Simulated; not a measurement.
**CH₄AlNS: single points with varied inputs**

How do the results and run time of CH₄AlNS respond when the settings are drawn wide?

The runs use an electronic-structure code, Gaussian basis; the settings change from run to run.

## 1. The geometry

The structure was relaxed beforehand with PBE0-D4 in a triple-zeta def2 set.

8 atoms, charge 0, spin multiplicity 1.

Atoms are counted from 1 here; the program's logs count them from 0.

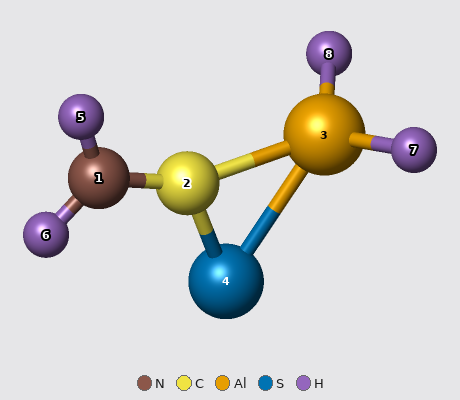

The structure; nitrogen brown, carbon yellow, aluminium amber, sulfur blue, hydrogen purple; atoms are numbered from 1 in the order of the file.

## 2. B3LYP5/ANO-RCC-VTZP

in.yaml reads:

```yaml
crystal:
  periodic: [false, false, false]
  atoms:
    - {symbol: N, position_ang: [-0.412123, 1.551320, -0.290959]}
    - {symbol: C, position_ang: [-0.275004, 0.279356, -0.011223]}
    - {symbol: Al, position_ang: [0.703781, -1.420486, 0.177623]}
    - {symbol: S, position_ang: [-1.512021, -0.729355, 0.528970]}
    - {symbol: H, position_ang: [0.375957, 2.090319, -0.609221]}
    - {symbol: H, position_ang: [-1.299894, 2.028892, -0.197866]}
    - {symbol: H, position_ang: [1.567734, -1.600397, 1.494076]}
    - {symbol: H, position_ang: [0.943869, -2.256650, -1.147100]}
basis:
  gaussian: {orbitals: ANO-RCC-VTZP}
hamiltonian: {xc: {name: B3LYP5}}
output: {forces: true}
```

On the command line:

```bash
> dft run in.yaml --threads 2 --pin off --events-out ev --progress --plain --max-ram 4352MiB
```

The log of the run, shortened:

```text
Functional definition: B3LYP5
  name "B3LYP5"
  cite "Stephens, Devlin, Chabalowski & Frisch, J. Phys. Chem. 98, 11623 (1994) doi:10.1021/j100096a001"
  cite "Becke, Phys. Rev. A 38, 3098 (1988) doi:10.1103/PhysRevA.38.3098"
  cite "Lee, Yang & Parr, Phys. Rev. B 37, 785 (1988) doi:10.1103/PhysRevB.37.785"
  cite "Vosko, Wilk & Nusair, Can. J. Phys. 58, 1200 (1980) doi:10.1139/p80-159"
[...]
1402 factors; their error is unknown
[...]
mean field -20065.91108506 eV, -737.4086312129 hartree, gradient 1.1e-5 eV, S^2 0.000000; 0 other end points of the search recorded, 0 dependent functions left out
[...]
reference -20065.91138361 eV, -737.4086421845 hartree; 23, 23 occupied and 161, 161 virtual orbitals, 1402 factors
Total energy: -20065.91138361 eV, -737.4086421845 hartree
Relativity: scalar
Atom 0 at    -0.412123     1.551320    -0.290959 Å, force     0.003420     0.237894    -0.059610 eV/Å
Atom 1 at    -0.275004     0.279356    -0.011223 Å, force     0.213396    -0.064628    -0.034461 eV/Å
Atom 2 at     0.703781    -1.420486     0.177623 Å, force     0.247835    -0.141635    -0.022785 eV/Å
Atom 3 at    -1.512021    -0.729355     0.528970 Å, force    -0.401442    -0.145290     0.131262 eV/Å
Atom 4 at     0.375957     2.090319    -0.609221 Å, force    -0.008117     0.035309    -0.006785 eV/Å
Atom 5 at    -1.299894     2.028892    -0.197866 Å, force    -0.010905     0.038739    -0.007789 eV/Å
Atom 6 at     1.567734    -1.600397     1.494076 Å, force    -0.043278    -0.003448    -0.088970 eV/Å
Atom 7 at     0.943869    -2.256650    -1.147100 Å, force    -0.000909     0.043060     0.089139 eV/Å
Dipole moment:    -0.066921     0.864408    -0.196958 e Å
```

It took 12 s on 2 threads of Arm Neoverse V1, shared host; peak memory 0.58 GiB.

Largest force 0.447 eV/Å, dipole 4.27 D.

## 3. B2GP-PLYP/x2c-TZVPPall

Options: atoms shaken by 0.15 Å, high accuracy.

in.yaml reads:

```yaml
crystal:
  periodic: [false, false, false]
  atoms:
    - {symbol: N, position_ang: [-0.183979, 1.764323, -0.324847]}
    - {symbol: C, position_ang: [-0.452035, 0.280172, -0.035048]}
    - {symbol: Al, position_ang: [0.399027, -1.574850, 0.069437]}
    - {symbol: S, position_ang: [-1.785064, -0.835549, 0.539261]}
    - {symbol: H, position_ang: [0.628392, 2.305365, -0.703583]}
    - {symbol: H, position_ang: [-1.305861, 1.625376, -0.435748]}
    - {symbol: H, position_ang: [1.599915, -1.644204, 1.544631]}
    - {symbol: H, position_ang: [0.673435, -2.443433, -1.114174]}
basis:
  gaussian: {orbitals: x2c-TZVPPall}
hamiltonian: {xc: {name: B2GP-PLYP}}
accuracy: high
output: {forces: true}
```

The command is unchanged.

The log of the run, shortened:

```text
Functional definition: B2GP-PLYP
  name "B2GP-PLYP"
  cite "Karton, Tarnopolsky, Lamère, Schatz & Martin, J. Phys. Chem. A 112, 12868 (2008) doi:10.1021/jp801805p"
  cite "Becke, Phys. Rev. A 38, 3098 (1988) doi:10.1103/PhysRevA.38.3098"
  cite "Lee, Yang & Parr, Phys. Rev. B 37, 785 (1988) doi:10.1103/PhysRevB.37.785"
[...]
3462 factors; integrals over basis functions are off by at most 1.2e-8 eV
[...]
mean field -20045.67106286 eV, -736.6648241161 hartree, gradient 8.6e-8 eV, S^2 0.000000; 0 other end points of the search recorded, 0 dependent functions left out
12 core orbitals not correlated: weight in the atoms' cores, before any rotation towards them, 1.000 or more for the frozen orbitals, at most 0.000 for the correlated occupied ones
reference -20045.67108320 eV, -736.6648248636 hartree; 11, 11 occupied and 179, 179 virtual orbitals, 3462 factors
second order -20.69253552 eV of doubles, -0.00000000 eV of singles
[...]
Total energy: -20053.12039598 eV, -736.9385820591 hartree
Relativity: scalar
Atom 0 at    -0.183979     1.764323    -0.324847 Å, force    -6.545917    -5.863224     1.962774 eV/Å
Atom 1 at    -0.452035     0.280172    -0.035048 Å, force     3.808146     0.275166    -0.418519 eV/Å
Atom 2 at     0.399027    -1.574850     0.069437 Å, force     1.395545     1.602629     2.810662 eV/Å
Atom 3 at    -1.785064    -0.835549     0.539261 Å, force     1.304372     2.803956    -0.921878 eV/Å
Atom 4 at     0.628392     2.305365    -0.703583 Å, force    -1.424167    -1.602934    -0.021652 eV/Å
Atom 5 at    -1.305861     1.625376    -0.435748 Å, force     3.034885     3.520303    -0.675300 eV/Å
Atom 6 at     1.599915    -1.644204     1.544631 Å, force    -1.589467    -0.038937    -1.750381 eV/Å
Atom 7 at     0.673435    -2.443433    -1.114174 Å, force     0.016603    -0.696959    -0.985706 eV/Å
Dipole moment:    -0.193780     0.638648    -0.411949 e Å
```

It took 63 s on 2 threads of Arm Neoverse V1, shared host; peak memory 1.1 GiB.

Largest force 9.004 eV/Å, dipole 3.77 D.

## 4. r2SCAN50/6-31++G**

This run has unrestricted orbitals, a grid of angular degree 47, the search for lower states set to light.

in.yaml reads:

```yaml
crystal:
  periodic: [false, false, false]
  atoms:
    - {symbol: N, position_ang: [-0.412123, 1.551320, -0.290959]}
    - {symbol: C, position_ang: [-0.275004, 0.279356, -0.011223]}
    - {symbol: Al, position_ang: [0.703781, -1.420486, 0.177623]}
    - {symbol: S, position_ang: [-1.512021, -0.729355, 0.528970]}
    - {symbol: H, position_ang: [0.375957, 2.090319, -0.609221]}
    - {symbol: H, position_ang: [-1.299894, 2.028892, -0.197866]}
    - {symbol: H, position_ang: [1.567734, -1.600397, 1.494076]}
    - {symbol: H, position_ang: [0.943869, -2.256650, -1.147100]}
basis:
  gaussian: {orbitals: "6-31++G**", final_grid: {core_spheres: 20, valence_spheres: 16, degree: 47}}
magnetization: {spin_polarized: true, initial_magnetization: 0}
hamiltonian: {xc: {name: r2SCAN50}}
scf: {lower_state_search: light}
```

Same command.

The log of the run, shortened:

```text
Functional definition: r2SCAN50
  name "r2SCAN50"
  cite "Bursch, Neugebauer, Ehlert & Grimme, J. Chem. Phys. 156, 134105 (2022) doi:10.1063/5.0086040"
  cite "Furness, Kaplan, Ning, Perdew & Sun, J. Phys. Chem. Lett. 11, 8208 (2020) doi:10.1021/acs.jpclett.0c02405"
  cite "Furness, Kaplan, Ning, Perdew & Sun, J. Phys. Chem. Lett. 11, 9248 (2020) doi:10.1021/acs.jpclett.0c03077"
  parent r2scan
[...]
947 factors; integrals over basis functions are off by at most 1.4e-3 eV
[...]
mean field -20019.83612489 eV, -735.7154076575 hartree, gradient 5.6e-5 eV, S^2 0.000000; 0 other end points of the search recorded, 0 dependent functions left out
reference -20019.83615262 eV, -735.7154086766 hartree; 23, 23 occupied and 85, 85 virtual orbitals, 947 factors
Total energy: -20019.83615262 eV, -735.7154086766 hartree
```

Run time: 8.5 s. Hardware: 2 threads of Arm Neoverse V1, shared host.

⟨S²⟩ 0.000.

## 5. wB97/6-31G

Set apart from the defaults: atoms shaken by 0.03 Å.

in.yaml reads:

```yaml
crystal:
  periodic: [false, false, false]
  atoms:
    - {symbol: N, position_ang: [-0.462493, 1.589533, -0.281686]}
    - {symbol: C, position_ang: [-0.254308, 0.265891, 0.005360]}
    - {symbol: Al, position_ang: [0.658670, -1.437800, 0.228431]}
    - {symbol: S, position_ang: [-1.483034, -0.771745, 0.557667]}
    - {symbol: H, position_ang: [0.377334, 2.057728, -0.618367]}
    - {symbol: H, position_ang: [-1.301135, 2.033497, -0.205113]}
    - {symbol: H, position_ang: [1.588832, -1.611502, 1.475465]}
    - {symbol: H, position_ang: [0.911463, -2.254303, -1.128110]}
basis:
  gaussian: {orbitals: 6-31G}
hamiltonian: {xc: {name: wB97}}
output: {forces: true}
```

Launched as before.

The log of the run, shortened:

```text
Functional definition: wB97
  name "wB97"
  cite "Chai & Head-Gordon, J. Chem. Phys. 128, 084106 (2008) doi:10.1063/1.2834918"
  cite "Becke, J. Chem. Phys. 107, 8554 (1997) doi:10.1063/1.475007"
[...]
  # The coefficients of nought are those of the uniform gas.
[...]
      + integral(e_c_pw_opposite_spin*poly(b97_u_opposite, 1, cos1, cos2, cos3, cos4))
665 factors; integrals over basis functions are off by at most 2.0e-4 eV
302 factors; integrals over basis functions are off by at most 1.5e-5 eV
[...]
mean field -20019.83695201 eV, -735.7154380535 hartree, gradient 7.0e-5 eV, S^2 0.000000; 0 other end points of the search recorded, 0 dependent functions left out
[...]
reference -20019.83694114 eV, -735.7154376540 hartree; 23, 23 occupied and 29, 29 virtual orbitals, 665 factors
Total energy: -20019.83694114 eV, -735.7154376540 hartree
Atom 0 at    -0.462493     1.589533    -0.281686 Å, force     4.741043    -4.126028    -0.114661 eV/Å
Atom 1 at    -0.254308     0.265891     0.005360 Å, force    -0.674926     3.789320    -0.757730 eV/Å
Atom 2 at     0.658670    -1.437800     0.228431 Å, force     1.845239    -1.069367    -0.721228 eV/Å
Atom 3 at    -1.483034    -0.771745     0.557667 Å, force    -2.343185    -0.443579     0.707207 eV/Å
Atom 4 at     0.377334     2.057728    -0.618367 Å, force    -0.727250     0.318165     0.131857 eV/Å
Atom 5 at    -1.301135     2.033497    -0.205113 Å, force    -2.936488     1.562087     0.271727 eV/Å
Atom 6 at     1.588832    -1.611502     1.475465 Å, force     0.169878    -0.029514     0.448859 eV/Å
Atom 7 at     0.911463    -2.254303    -1.128110 Å, force    -0.074312    -0.001083     0.033970 eV/Å
Dipole moment:     0.040152     0.876451    -0.208649 e Å
```

Wall time 2.9 s (2 threads of Arm Neoverse V1, shared host).

Largest force 6.286 eV/Å, dipole 4.33 D.

## 6. PBE0-DH/ANO-RCC-VTZP

This run has charge -1, multiplicity 2, atoms shaken by 0.08 Å, relativity set to scalar.

in.yaml reads:

```yaml
crystal:
  periodic: [false, false, false]
  atoms:
    - {symbol: N, position_ang: [-0.375864, 1.431883, -0.267319]}
    - {symbol: C, position_ang: [-0.173440, 0.365372, -0.015325]}
    - {symbol: Al, position_ang: [0.648209, -1.545665, 0.256436]}
    - {symbol: S, position_ang: [-1.513912, -0.609174, 0.402816]}
    - {symbol: H, position_ang: [0.409256, 2.021947, -0.674589]}
    - {symbol: H, position_ang: [-1.361264, 1.909381, -0.153795]}
    - {symbol: H, position_ang: [1.553728, -1.679337, 1.560645]}
    - {symbol: H, position_ang: [0.962732, -2.202966, -1.232773]}
basis:
  gaussian: {orbitals: ANO-RCC-VTZP}
total_charge: -1
magnetization: {spin_polarized: true, initial_magnetization: 1}
hamiltonian: {xc: {name: PBE0-DH}, pseudopotentials: {relativity: scalar}}
```

Same command.

The log of the run, shortened:

```text
Functional definition: PBE0-DH
  name "PBE0-DH"
  cite "Brémond & Adamo, J. Chem. Phys. 135, 024106 (2011) doi:10.1063/1.3604569"
  cite "Perdew, Burke & Ernzerhof, Phys. Rev. Lett. 77, 3865 (1996) doi:10.1103/PhysRevLett.77.3865"
[...]
1120 factors; integrals over basis functions are off by at most 1.3e-3 eV
[...]
mean field -20053.20388393 eV, -736.9416501848 hartree, gradient 5.8e-6 eV, S^2 0.750757; 5 other end points of the search recorded, 0 dependent functions left out
12 core orbitals not correlated: weight in the atoms' cores, before any rotation towards them, 1.000 or more for the frozen orbitals, at most 0.000 for the correlated occupied ones
reference -20053.20391192 eV, -736.9416512132 hartree; 12, 11 occupied and 160, 161 virtual orbitals, 1120 factors
second order -21.40540829 eV of doubles, -0.00000000 eV of singles
Total energy: -20055.87958795 eV, -737.0399804939 hartree
Relativity: scalar
```

Run time: 36 s. Hardware: 2 threads of Arm Neoverse V1, shared host; peak memory 0.6 GiB.

⟨S²⟩ 0.751.

(Continued in part 2 of 2.)
